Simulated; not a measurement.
**AlSiH (singlet): HSE06, B2PLYP, RKS PBE0 over a scan of the scale of all distances, 6-31G**

Aim: run AlSiH (singlet) with these functionals over a scan of the scale of all distances, and hold them against the top wave-function level at the same points.

Program: an electronic-structure code, Gaussian basis. Level of theory: 6-31G, all electrons in the functionals, frozen cores in the correlation of double hybrids and RPA. These are calculated values, not measurements.

To be run: HSE06, B2PLYP, RKS PBE0, at 0.873; 1.000; 1.117; 1.304; 1.485; 1.734; 2.018; 2.431.

34 further runs of the same task are left out: 30 that didn't finish, 4 set aside as unsound or not needed. Runs told in other sessions of the task aren't counted.

## 1. What is computed

The geometry derives from a PBE0/def2-TZVP stationary point (not a proven minimum). All distances are scaled together.

3 atoms, charge 0, spin multiplicity 1.

Atoms are counted from 1 here; the program's logs count them from 0.

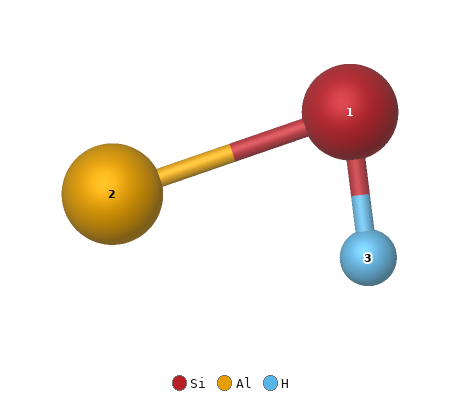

The geometry (silicon red, aluminium amber, hydrogen blue); atoms are numbered from 1 in the order of the file.

No dispersion term is added. HSE06 is the plane-wave form.

The geometry shown and the zero of energy belong to the point 1.000. The yardstick, FCI, and other wave-function levels (R restricted, U unrestricted, valence and pair active spaces) come from earlier runs.

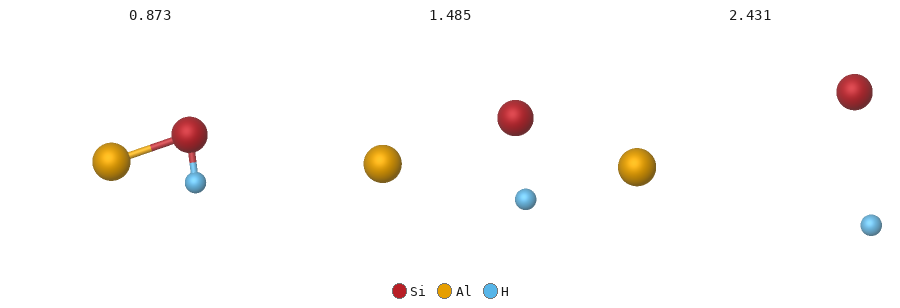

Three points of the scan; sticks are drawn by distance.

## 2. HSE06, 0.873

File in.yaml:

```yaml
crystal:
  periodic: [false, false, false]
  atoms:
    - {symbol: Si, position_ang: [0.000000, -0.057627, 1.115441]}
    - {symbol: Al, position_ang: [0.000000, 0.012533, -1.193907]}
    - {symbol: H, position_ang: [0.000000, 1.270227, 0.878761]}
basis:
  gaussian: {orbitals: 6-31G}
magnetization: {spin_polarized: true, initial_magnetization: 0}
hamiltonian: {xc: {name: HSE06}}
```

Launch:

```
dft run in.yaml --threads 1 --pin off --events-out ev --progress --plain --max-ram 2393MiB
```

The log of the run (excerpt; [...] marks lines left out):

```text
Functional definition: HSE06
  name "HSE06"
  cite "Heyd, Scuseria & Ernzerhof, J. Chem. Phys. 118, 8207 (2003) doi:10.1063/1.1564060"
  cite "Krukau, Vydrov, Izmaylov & Scuseria, J. Chem. Phys. 125, 224106 (2006) doi:10.1063/1.2404663"
  cite "Heyd & Scuseria, J. Chem. Phys. 120, 7274 (2004) doi:10.1063/1.1668634"
  cite "Ernzerhof & Perdew, J. Chem. Phys. 109, 3313 (1998) doi:10.1063/1.476928"
  cite "Perdew, Burke & Ernzerhof, Phys. Rev. Lett. 77, 3865 (1996) doi:10.1103/PhysRevLett.77.3865"
  parent pbe
[...]
  # The whole range is PBE's own exchange, as in plane waves. The composition of these papers is wPBEh.
[...]
310 factors; integrals over basis functions are off by at most 1.6e-4 eV
58 factors; integrals over basis functions are off by at most 8.6e-7 eV
[...]
mean field -14479.07125134 eV, -532.0960542199 hartree, gradient 5.9e-6 eV, S^2 1.013661; 11 other end points of the search recorded, 0 dependent functions left out
reference -14479.07128215 eV, -532.0960553520 hartree; 14, 14 occupied and 14, 14 virtual orbitals, 310 factors
Total energy: -14479.07128215 eV, -532.0960553520 hartree
```

Run time: 8 s. Hardware: 1 thread of Arm Neoverse V1, shared host.

From the report: ⟨S²⟩ of the determinant 1.014 (pure singlet: 0.00). The determinant of HSE06 (⟨S²⟩ 1.01) is far from a pure spin state, so its energy mixes those of several spin states; that is harmless only where they are near-degenerate.

## 3. HSE06, 1.000

File in.yaml:

```yaml
crystal:
  periodic: [false, false, false]
  atoms:
    - {symbol: Si, position_ang: [0.000000, -0.066010, 1.277710]}
    - {symbol: Al, position_ang: [0.000000, 0.014356, -1.367591]}
    - {symbol: H, position_ang: [0.000000, 1.455013, 1.006599]}
basis:
  gaussian: {orbitals: 6-31G}
magnetization: {spin_polarized: true, initial_magnetization: 0}
hamiltonian: {xc: {name: HSE06}}
```

Same command.

The log of the run (excerpt; [...] marks lines left out):

```text
Functional definition: HSE06
  name "HSE06"
  cite "Heyd, Scuseria & Ernzerhof, J. Chem. Phys. 118, 8207 (2003) doi:10.1063/1.1564060"
  cite "Krukau, Vydrov, Izmaylov & Scuseria, J. Chem. Phys. 125, 224106 (2006) doi:10.1063/1.2404663"
  cite "Heyd & Scuseria, J. Chem. Phys. 120, 7274 (2004) doi:10.1063/1.1668634"
  cite "Ernzerhof & Perdew, J. Chem. Phys. 109, 3313 (1998) doi:10.1063/1.476928"
[...]
310 factors; integrals over basis functions are off by at most 2.1e-4 eV
60 factors; integrals over basis functions are off by at most 8.9e-7 eV
[...]
mean field -14479.61277466 eV, -532.1159548348 hartree, gradient 6.4e-6 eV, S^2 0.990591; 16 other end points of the search recorded, 0 dependent functions left out
reference -14479.61280607 eV, -532.1159559889 hartree; 14, 14 occupied and 14, 14 virtual orbitals, 310 factors
Total energy: -14479.61280607 eV, -532.1159559889 hartree
```

It took 12 s on 1 thread of Arm Neoverse V1, shared host.

From the report: ⟨S²⟩ of the determinant 0.991 (pure singlet: 0.00). The determinant of HSE06 (⟨S²⟩ 0.99) is far from a pure spin state, so its energy mixes those of several spin states; that is harmless only where they are near-degenerate.

## 4. HSE06, 1.117

File in.yaml:

```yaml
crystal:
  periodic: [false, false, false]
  atoms:
    - {symbol: Si, position_ang: [0.000000, -0.073733, 1.427202]}
    - {symbol: Al, position_ang: [0.000000, 0.016036, -1.527599]}
    - {symbol: H, position_ang: [0.000000, 1.625250, 1.124371]}
basis:
  gaussian: {orbitals: 6-31G}
magnetization: {spin_polarized: true, initial_magnetization: 0}
hamiltonian: {xc: {name: HSE06}}
```

Launched as before.

The log of the run (excerpt; [...] marks lines left out):

```text
Functional definition: HSE06
  name "HSE06"
  cite "Heyd, Scuseria & Ernzerhof, J. Chem. Phys. 118, 8207 (2003) doi:10.1063/1.1564060"
  cite "Krukau, Vydrov, Izmaylov & Scuseria, J. Chem. Phys. 125, 224106 (2006) doi:10.1063/1.2404663"
  cite "Heyd & Scuseria, J. Chem. Phys. 120, 7274 (2004) doi:10.1063/1.1668634"
  cite "Ernzerhof & Perdew, J. Chem. Phys. 109, 3313 (1998) doi:10.1063/1.476928"
[...]
310 factors; integrals over basis functions are off by at most 2.1e-4 eV
61 factors; integrals over basis functions are off by at most 9.2e-7 eV
[...]
mean field -14479.27518743 eV, -532.1035487327 hartree, gradient 5.4e-6 eV, S^2 0.871369; 13 other end points of the search recorded, 0 dependent functions left out
reference -14479.27521888 eV, -532.1035498885 hartree; 14, 14 occupied and 14, 14 virtual orbitals, 310 factors
Total energy: -14479.27521888 eV, -532.1035498885 hartree
```

It took 9 s on 1 thread of Arm Neoverse V1, shared host.

From the report: ⟨S²⟩ of the determinant 0.871 (pure singlet: 0.00). The determinant of HSE06 (⟨S²⟩ 0.87) is far from a pure spin state, so its energy mixes those of several spin states; that is harmless only where they are near-degenerate.

From 1.000: +32.6 kJ/mol.

## 5. HSE06, 1.304

File in.yaml:

```yaml
crystal:
  periodic: [false, false, false]
  atoms:
    - {symbol: Si, position_ang: [0.000000, -0.086077, 1.666134]}
    - {symbol: Al, position_ang: [0.000000, 0.018720, -1.783339]}
    - {symbol: H, position_ang: [0.000000, 1.897337, 1.312605]}
basis:
  gaussian: {orbitals: 6-31G}
magnetization: {spin_polarized: true, initial_magnetization: 0}
hamiltonian: {xc: {name: HSE06}}
```

The command is unchanged.

The log of the run (excerpt; [...] marks lines left out):

```text
Functional definition: HSE06
  name "HSE06"
  cite "Heyd, Scuseria & Ernzerhof, J. Chem. Phys. 118, 8207 (2003) doi:10.1063/1.1564060"
  cite "Krukau, Vydrov, Izmaylov & Scuseria, J. Chem. Phys. 125, 224106 (2006) doi:10.1063/1.2404663"
  cite "Heyd & Scuseria, J. Chem. Phys. 120, 7274 (2004) doi:10.1063/1.1668634"
  cite "Ernzerhof & Perdew, J. Chem. Phys. 109, 3313 (1998) doi:10.1063/1.476928"
[...]
310 factors; integrals over basis functions are off by at most 2.2e-4 eV
61 factors; integrals over basis functions are off by at most 1.0e-6 eV
[...]
mean field -14478.18066873 eV, -532.0633259127 hartree, gradient 7.2e-6 eV, S^2 0.746731; 14 other end points of the search recorded, 0 dependent functions left out
reference -14478.18070130 eV, -532.0633271095 hartree; 14, 14 occupied and 14, 14 virtual orbitals, 310 factors
Total energy: -14478.18070130 eV, -532.0633271095 hartree
```

It took 9 s on 1 thread of Arm Neoverse V1, shared host.

From the report: ⟨S²⟩ of the determinant 0.747 (pure singlet: 0.00). The determinant of HSE06 (⟨S²⟩ 0.75) is far from a pure spin state, so its energy mixes those of several spin states; that is harmless only where they are near-degenerate.

From 1.000: +138.2 kJ/mol.

## 6. HSE06, 1.485

File in.yaml:

```yaml
crystal:
  periodic: [false, false, false]
  atoms:
    - {symbol: Si, position_ang: [0.000000, -0.098025, 1.897399]}
    - {symbol: Al, position_ang: [0.000000, 0.021319, -2.030873]}
    - {symbol: H, position_ang: [0.000000, 2.160695, 1.494799]}
basis:
  gaussian: {orbitals: 6-31G}
magnetization: {spin_polarized: true, initial_magnetization: 0}
hamiltonian: {xc: {name: HSE06}}
```

The command is unchanged.

The log of the run (excerpt; [...] marks lines left out):

```text
Functional definition: HSE06
  name "HSE06"
  cite "Heyd, Scuseria & Ernzerhof, J. Chem. Phys. 118, 8207 (2003) doi:10.1063/1.1564060"
  cite "Krukau, Vydrov, Izmaylov & Scuseria, J. Chem. Phys. 125, 224106 (2006) doi:10.1063/1.2404663"
  cite "Heyd & Scuseria, J. Chem. Phys. 120, 7274 (2004) doi:10.1063/1.1668634"
  cite "Ernzerhof & Perdew, J. Chem. Phys. 109, 3313 (1998) doi:10.1063/1.476928"
[...]
310 factors; integrals over basis functions are off by at most 1.7e-4 eV
61 factors; integrals over basis functions are off by at most 7.8e-7 eV
[...]
mean field -14477.00084868 eV, -532.0199683253 hartree, gradient 5.0e-6 eV, S^2 0.778090; 18 other end points of the search recorded, 0 dependent functions left out
reference -14477.00088219 eV, -532.0199695569 hartree; 14, 14 occupied and 14, 14 virtual orbitals, 310 factors
Total energy: -14477.00088219 eV, -532.0199695569 hartree
```

Wall time 13 s (1 thread of Arm Neoverse V1, shared host).

From the report: ⟨S²⟩ of the determinant 0.778 (pure singlet: 0.00). The determinant of HSE06 (⟨S²⟩ 0.78) is far from a pure spin state, so its energy mixes those of several spin states; that is harmless only where they are near-degenerate.

From 1.000: +252.0 kJ/mol.

## 7. HSE06, 1.734

File in.yaml:

```yaml
crystal:
  periodic: [false, false, false]
  atoms:
    - {symbol: Si, position_ang: [0.000000, -0.114461, 2.215549]}
    - {symbol: Al, position_ang: [0.000000, 0.024894, -2.371403]}
    - {symbol: H, position_ang: [0.000000, 2.522993, 1.745442]}
basis:
  gaussian: {orbitals: 6-31G}
magnetization: {spin_polarized: true, initial_magnetization: 0}
hamiltonian: {xc: {name: HSE06}}
```

The command is unchanged.

The log of the run (excerpt; [...] marks lines left out):

```text
Functional definition: HSE06
  name "HSE06"
  cite "Heyd, Scuseria & Ernzerhof, J. Chem. Phys. 118, 8207 (2003) doi:10.1063/1.1564060"
  cite "Krukau, Vydrov, Izmaylov & Scuseria, J. Chem. Phys. 125, 224106 (2006) doi:10.1063/1.2404663"
  cite "Heyd & Scuseria, J. Chem. Phys. 120, 7274 (2004) doi:10.1063/1.1668634"
  cite "Ernzerhof & Perdew, J. Chem. Phys. 109, 3313 (1998) doi:10.1063/1.476928"
[...]
310 factors; integrals over basis functions are off by at most 1.7e-4 eV
61 factors; integrals over basis functions are off by at most 6.8e-7 eV
[...]
mean field -14475.82202363 eV, -531.9766473038 hartree, gradient 2.2e-6 eV, S^2 1.359065; 18 other end points of the search recorded, 0 dependent functions left out
reference -14475.82206097 eV, -531.9766486759 hartree; 14, 14 occupied and 14, 14 virtual orbitals, 310 factors
Total energy: -14475.82206097 eV, -531.9766486759 hartree
```

Wall time 13 s (1 thread of Arm Neoverse V1, shared host).

From the report: ⟨S²⟩ of the determinant 1.359 (pure singlet: 0.00). The determinant of HSE06 (⟨S²⟩ 1.36) is far from a pure spin state, so its energy mixes those of several spin states; that is harmless only where they are near-degenerate.

From 1.000: +365.8 kJ/mol.

## 8. HSE06, 2.018

File in.yaml:

```yaml
crystal:
  periodic: [false, false, false]
  atoms:
    - {symbol: Si, position_ang: [0.000000, -0.133208, 2.578419]}
    - {symbol: Al, position_ang: [0.000000, 0.028971, -2.759799]}
    - {symbol: H, position_ang: [0.000000, 2.936217, 2.031317]}
basis:
  gaussian: {orbitals: 6-31G}
magnetization: {spin_polarized: true, initial_magnetization: 0}
hamiltonian: {xc: {name: HSE06}}
```

The command is unchanged.

The log of the run (excerpt; [...] marks lines left out):

```text
Functional definition: HSE06
  name "HSE06"
  cite "Heyd, Scuseria & Ernzerhof, J. Chem. Phys. 118, 8207 (2003) doi:10.1063/1.1564060"
  cite "Krukau, Vydrov, Izmaylov & Scuseria, J. Chem. Phys. 125, 224106 (2006) doi:10.1063/1.2404663"
  cite "Heyd & Scuseria, J. Chem. Phys. 120, 7274 (2004) doi:10.1063/1.1668634"
  cite "Ernzerhof & Perdew, J. Chem. Phys. 109, 3313 (1998) doi:10.1063/1.476928"
[...]
311 factors; integrals over basis functions are off by at most 2.4e-4 eV
61 factors; integrals over basis functions are off by at most 8.2e-7 eV
[...]
mean field -14475.21741151 eV, -531.9544282183 hartree, gradient 7.2e-6 eV, S^2 1.782514; 15 other end points of the search recorded, 0 dependent functions left out
reference -14475.21745498 eV, -531.9544298158 hartree; 14, 14 occupied and 14, 14 virtual orbitals, 311 factors
Total energy: -14475.21745498 eV, -531.9544298158 hartree
```

Wall time 26 s (1 thread of Arm Neoverse V1, shared host).

From the report: ⟨S²⟩ of the determinant 1.783 (pure singlet: 0.00). The determinant of HSE06 (⟨S²⟩ 1.78) is far from a pure spin state, so its energy mixes those of several spin states; that is harmless only where they are near-degenerate.

From 1.000: +424.1 kJ/mol.

## 9. HSE06, 2.431

File in.yaml:

```yaml
crystal:
  periodic: [false, false, false]
  atoms:
    - {symbol: Si, position_ang: [0.000000, -0.160470, 3.106113]}
    - {symbol: Al, position_ang: [0.000000, 0.034900, -3.324614]}
    - {symbol: H, position_ang: [0.000000, 3.537137, 2.447042]}
basis:
  gaussian: {orbitals: 6-31G}
magnetization: {spin_polarized: true, initial_magnetization: 0}
hamiltonian: {xc: {name: HSE06}}
```

Launched as before.

The log of the run (excerpt; [...] marks lines left out):

```text
Functional definition: HSE06
  name "HSE06"
  cite "Heyd, Scuseria & Ernzerhof, J. Chem. Phys. 118, 8207 (2003) doi:10.1063/1.1564060"
  cite "Krukau, Vydrov, Izmaylov & Scuseria, J. Chem. Phys. 125, 224106 (2006) doi:10.1063/1.2404663"
  cite "Heyd & Scuseria, J. Chem. Phys. 120, 7274 (2004) doi:10.1063/1.1668634"
  cite "Ernzerhof & Perdew, J. Chem. Phys. 109, 3313 (1998) doi:10.1063/1.476928"
[...]
311 factors; integrals over basis functions are off by at most 2.8e-4 eV
62 factors; integrals over basis functions are off by at most 1.2e-6 eV
[...]
mean field -14474.95908855 eV, -531.9449350245 hartree, gradient 4.9e-6 eV, S^2 1.968758; 15 other end points of the search recorded, 0 dependent functions left out
reference -14474.95913538 eV, -531.9449367456 hartree; 14, 14 occupied and 14, 14 virtual orbitals, 311 factors
Total energy: -14474.95913538 eV, -531.9449367456 hartree
```

Wall time 31 s (1 thread of Arm Neoverse V1, shared host).

From the report: ⟨S²⟩ of the determinant 1.969 (pure singlet: 0.00). The determinant of HSE06 (⟨S²⟩ 1.97) is far from a pure spin state, so its energy mixes those of several spin states; that is harmless only where they are near-degenerate.

From 1.000: +449.0 kJ/mol.

## 10. B2PLYP, 0.873

File in.yaml:

```yaml
crystal:
  periodic: [false, false, false]
  atoms:
    - {symbol: Si, position_ang: [0.000000, -0.057627, 1.115441]}
    - {symbol: Al, position_ang: [0.000000, 0.012533, -1.193907]}
    - {symbol: H, position_ang: [0.000000, 1.270227, 0.878761]}
basis:
  gaussian: {orbitals: 6-31G}
magnetization: {spin_polarized: true, initial_magnetization: 0}
hamiltonian: {xc: {name: B2PLYP}}
correlation: {electrons: outside_noble_gas}
```

Same command.

The log of the run (excerpt; [...] marks lines left out):

```text
Functional definition: B2PLYP
  name "B2PLYP"
  cite "Grimme, J. Chem. Phys. 124, 034108 (2006) doi:10.1063/1.2148954"
  cite "Becke, Phys. Rev. A 38, 3098 (1988) doi:10.1103/PhysRevA.38.3098"
  cite "Lee, Yang & Parr, Phys. Rev. B 37, 785 (1988) doi:10.1103/PhysRevB.37.785"
[...]
310 factors; integrals over basis functions are off by at most 1.6e-4 eV
[...]
mean field -14477.80698757 eV, -532.0495933830 hartree, gradient 1.1e-6 eV, S^2 1.022464; 11 other end points of the search recorded, 0 dependent functions left out
10 core orbitals not correlated: weight in the atoms' cores, before any rotation towards them, 1.000 or more for the frozen orbitals, at most 0.000 for the correlated occupied ones
reference -14477.80710495 eV, -532.0495976969 hartree; 4, 4 occupied and 14, 14 virtual orbitals, 310 factors
second order -2.30555607 eV of doubles, -0.00000000 eV of singles
Total energy: -14478.42960509 eV, -532.0724741551 hartree
```

Wall time 11 s (1 thread of Arm Neoverse V1, shared host).

From the report: ⟨S²⟩ of the determinant 1.022 (pure singlet: 0.00). The determinant of B2PLYP (⟨S²⟩ 1.02) is far from a pure spin state, so its energy mixes those of several spin states; that is harmless only where they are near-degenerate.

## 11. B2PLYP, 1.000

File in.yaml:

```yaml
crystal:
  periodic: [false, false, false]
  atoms:
    - {symbol: Si, position_ang: [0.000000, -0.066010, 1.277710]}
    - {symbol: Al, position_ang: [0.000000, 0.014356, -1.367591]}
    - {symbol: H, position_ang: [0.000000, 1.455013, 1.006599]}
basis:
  gaussian: {orbitals: 6-31G}
magnetization: {spin_polarized: true, initial_magnetization: 0}
hamiltonian: {xc: {name: B2PLYP}}
correlation: {electrons: outside_noble_gas}
```

The command is unchanged.

The log of the run (excerpt; [...] marks lines left out):

```text
Functional definition: B2PLYP
  name "B2PLYP"
  cite "Grimme, J. Chem. Phys. 124, 034108 (2006) doi:10.1063/1.2148954"
  cite "Becke, Phys. Rev. A 38, 3098 (1988) doi:10.1103/PhysRevA.38.3098"
  cite "Lee, Yang & Parr, Phys. Rev. B 37, 785 (1988) doi:10.1103/PhysRevB.37.785"
[...]
310 factors; integrals over basis functions are off by at most 2.1e-4 eV
[...]
mean field -14478.41971668 eV, -532.0721107625 hartree, gradient 3.8e-6 eV, S^2 0.984570; 14 other end points of the search recorded, 0 dependent functions left out
10 core orbitals not correlated: weight in the atoms' cores, before any rotation towards them, 1.000 or more for the frozen orbitals, at most 0.000 for the correlated occupied ones
reference -14478.41983895 eV, -532.0721152558 hartree; 4, 4 occupied and 14, 14 virtual orbitals, 310 factors
second order -2.20160329 eV of doubles, -0.00000000 eV of singles
Total energy: -14479.01427183 eV, -532.0939602615 hartree
```

Run time: 7 s. Hardware: 1 thread of Arm Neoverse V1, shared host.

From the report: ⟨S²⟩ of the determinant 0.985 (pure singlet: 0.00). The determinant of B2PLYP (⟨S²⟩ 0.98) is far from a pure spin state, so its energy mixes those of several spin states; that is harmless only where they are near-degenerate.

## 12. B2PLYP, 1.117

File in.yaml:

```yaml
crystal:
  periodic: [false, false, false]
  atoms:
    - {symbol: Si, position_ang: [0.000000, -0.073733, 1.427202]}
    - {symbol: Al, position_ang: [0.000000, 0.016036, -1.527599]}
    - {symbol: H, position_ang: [0.000000, 1.625250, 1.124371]}
basis:
  gaussian: {orbitals: 6-31G}
magnetization: {spin_polarized: true, initial_magnetization: 0}
hamiltonian: {xc: {name: B2PLYP}}
correlation: {electrons: outside_noble_gas}
```

Same command.

The log of the run (excerpt; [...] marks lines left out):

```text
Functional definition: B2PLYP
  name "B2PLYP"
  cite "Grimme, J. Chem. Phys. 124, 034108 (2006) doi:10.1063/1.2148954"
  cite "Becke, Phys. Rev. A 38, 3098 (1988) doi:10.1103/PhysRevA.38.3098"
  cite "Lee, Yang & Parr, Phys. Rev. B 37, 785 (1988) doi:10.1103/PhysRevB.37.785"
[...]
310 factors; integrals over basis functions are off by at most 2.1e-4 eV
[...]
mean field -14478.09636228 eV, -532.0602277078 hartree, gradient 2.2e-6 eV, S^2 0.855741; 11 other end points of the search recorded, 0 dependent functions left out
10 core orbitals not correlated: weight in the atoms' cores, before any rotation towards them, 1.000 or more for the frozen orbitals, at most 0.000 for the correlated occupied ones
reference -14478.09648739 eV, -532.0602323052 hartree; 4, 4 occupied and 14, 14 virtual orbitals, 310 factors
second order -2.32823084 eV of doubles, -0.00000000 eV of singles
Total energy: -14478.72510971 eV, -532.0833337496 hartree
```

Wall time 4.1 s (1 thread of Arm Neoverse V1, shared host).

From the report: ⟨S²⟩ of the determinant 0.856 (pure singlet: 0.00). The determinant of B2PLYP (⟨S²⟩ 0.86) is far from a pure spin state, so its energy mixes those of several spin states; that is harmless only where they are near-degenerate.

From 1.000: +27.9 kJ/mol.

## 13. B2PLYP, 1.304

File in.yaml:

```yaml
crystal:
  periodic: [false, false, false]
  atoms:
    - {symbol: Si, position_ang: [0.000000, -0.086077, 1.666134]}
    - {symbol: Al, position_ang: [0.000000, 0.018720, -1.783339]}
    - {symbol: H, position_ang: [0.000000, 1.897337, 1.312605]}
basis:
  gaussian: {orbitals: 6-31G}
magnetization: {spin_polarized: true, initial_magnetization: 0}
hamiltonian: {xc: {name: B2PLYP}}
correlation: {electrons: outside_noble_gas}
```

Same command.

The log of the run (excerpt; [...] marks lines left out):

```text
Functional definition: B2PLYP
  name "B2PLYP"
  cite "Grimme, J. Chem. Phys. 124, 034108 (2006) doi:10.1063/1.2148954"
  cite "Becke, Phys. Rev. A 38, 3098 (1988) doi:10.1103/PhysRevA.38.3098"
  cite "Lee, Yang & Parr, Phys. Rev. B 37, 785 (1988) doi:10.1103/PhysRevB.37.785"
[...]
310 factors; integrals over basis functions are off by at most 2.2e-4 eV
[...]
mean field -14476.99368415 eV, -532.0197050336 hartree, gradient 7.5e-9 eV, S^2 0.731794; 11 other end points of the search recorded, 0 dependent functions left out
10 core orbitals not correlated: weight in the atoms' cores, before any rotation towards them, 1.000 or more for the frozen orbitals, at most 0.000 for the correlated occupied ones
reference -14476.99381556 eV, -532.0197098630 hartree; 4, 4 occupied and 14, 14 virtual orbitals, 310 factors
second order -2.63258135 eV of doubles, -0.00000000 eV of singles
Total energy: -14477.70461252 eV, -532.0458311696 hartree
```

Run time: 7 s. Hardware: 1 thread of Arm Neoverse V1, shared host.

From the report: ⟨S²⟩ of the determinant 0.732 (pure singlet: 0.00). The determinant of B2PLYP (⟨S²⟩ 0.73) is far from a pure spin state, so its energy mixes those of several spin states; that is harmless only where they are near-degenerate.

From 1.000: +126.4 kJ/mol.

(Part 1 of 2 ends here.)
